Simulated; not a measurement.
## Single-point calculation, with input and output: Ge₂S₂

Ge₂S₂, multiplicity 3, computed with UKS B97/def2-mTZVPP.

The geometry comes from this level: PBE0-D4/def2-SVP. Figures and captions count atoms from 1; the log counts them from 0 in places.

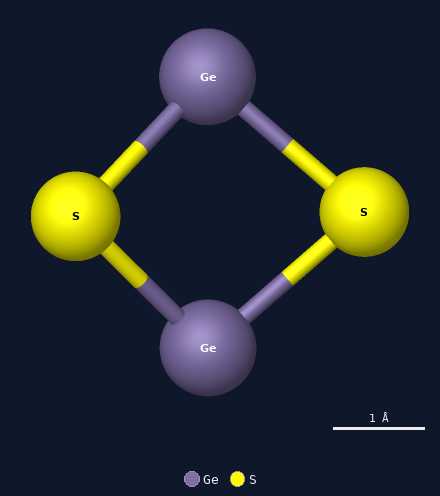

Figure 1. The input geometry (ball-and-stick view, seen at a tilt). Sticks mark near contacts. Bond lengths as drawn: Ge–S 2.28 Å.

## Input
```yaml
crystal:
  periodic: [false, false, false]
  atoms:
    - {symbol: Ge, position_ang: [-1.218162, 0.892344, -0.059032]}
    - {symbol: Ge, position_ang: [1.190917, -0.834473, -0.411164]}
    - {symbol: S, position_ang: [-0.959697, -1.363678, 0.127202]}
    - {symbol: S, position_ang: [0.986942, 1.305807, 0.342984]}
basis:
  gaussian: {orbitals: def2-mTZVPP, final_grid: {core_spheres: 8, valence_spheres: 7, degree: 23}}
magnetization: {spin_polarized: true, initial_magnetization: 2}
hamiltonian: {xc: {name: B97}}
scf: {omitted_lower_state_checks: [starts]}
output: {forces: true}
```

Hardware: 4 threads of Arm Neoverse V1, 23 GiB of memory available, shared host.

Launched with:
```bash
dft run in.yaml --threads 4 --pin off --events-out ev --progress --plain --max-ram 4787MiB
```

## The program's output
```
Functional definition: B97
  name "B97"
  cite "Becke, J. Chem. Phys. 107, 8554 (1997) doi:10.1063/1.475007"
  parameter cx = 0.1943
  parameter cx0 = 0.8094
  parameter cx1 = 0.5073
  parameter cx2 = 0.7481
  parameter css0 = 0.1737
  parameter css1 = 2.3487
  parameter css2 = -2.4868
  parameter cos0 = 0.9454
  parameter cos1 = 0.7471
  parameter cos2 = -4.5961
  exchange = spin_sum(e_x_unif_s*poly(b97_u_x, cx0, cx1, cx2)) + cx*exact_x
  correlation = spin_sum(e_c_pw_same_spin*poly(b97_u_same, css0, css1, css2))
      + integral(e_c_pw_opposite_spin*poly(b97_u_opposite, cos0, cos1, cos2))
these checks for a lower state are left out or cut short: starts
1158 factors; integrals over basis functions are off by at most 3.6e-4 eV
mean field evaluation 1: about -134697.4475 eV, gradient 2.1e1 eV
mean field evaluation 2: about -134686.6036 eV, gradient 4.6e1 eV
mean field evaluation 4: about -134699.6082 eV, gradient 2.3e0 eV
mean field evaluation 8: about -134699.6425 eV, gradient 1.2e-1 eV
mean field evaluation 16: about -134699.6426 eV, gradient 3.2e-3 eV
mean field evaluation 32: about -134700.0079 eV, gradient 1.5e-5 eV
mean field -134700.00788281 eV, -4950.1339867485 hartree, gradient 7.9e-8 eV, S^2 2.013988; 0 other end points of the search recorded, 0 dependent functions left out
the calculation of the forces begins
reference -134700.00790543 eV, -4950.1339875798 hartree; 49, 47 occupied and 77, 79 virtual orbitals, 1158 factors
Total energy: -134700.00790543 eV, -4950.1339875798 hartree
Atom 0 at    -1.218162     0.892344    -0.059032 Å, force    -0.246526     0.098678     1.071428 eV/Å
Atom 1 at     1.190917    -0.834473    -0.411164 Å, force     0.365424    -0.351250     0.980591 eV/Å
Atom 2 at    -0.959697    -1.363678     0.127202 Å, force    -0.157369    -0.014978    -1.037723 eV/Å
Atom 3 at     0.986942     1.305807     0.342984 Å, force     0.038471     0.267551    -1.014295 eV/Å
Dipole moment:    -0.012018     0.025530    -0.207416 e Å
Checks for a lower state left out: starts
```

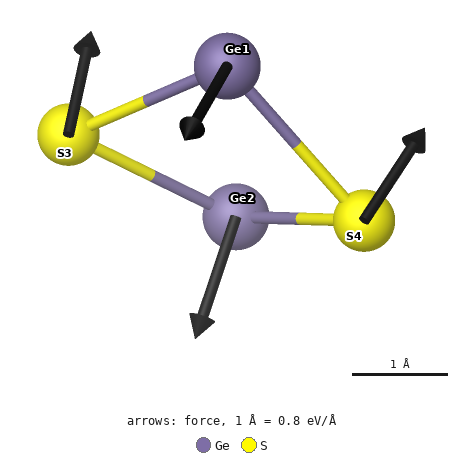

Figure 2. Forces on the atoms as black arrows (ball-and-stick view, seen at a tilt; atoms are numbered from 1 in the order of the input). The largest act on Ge1, Ge2 (1.10 eV/Å); S3, S4 (1.05 eV/Å). The geometry is not a stationary point of this energy.

## Summary

- outcome: converged
- total energy: −134700.0079 eV
- ⟨S²⟩: 2.014
- SCF solution under orbital rotations: stable
- largest force (length of the vector): 1.104 eV/Å
- dipole moment: 1.01 D
- wall time: 12 s (CPU time 46 s)
- peak memory: 0.58 GiB
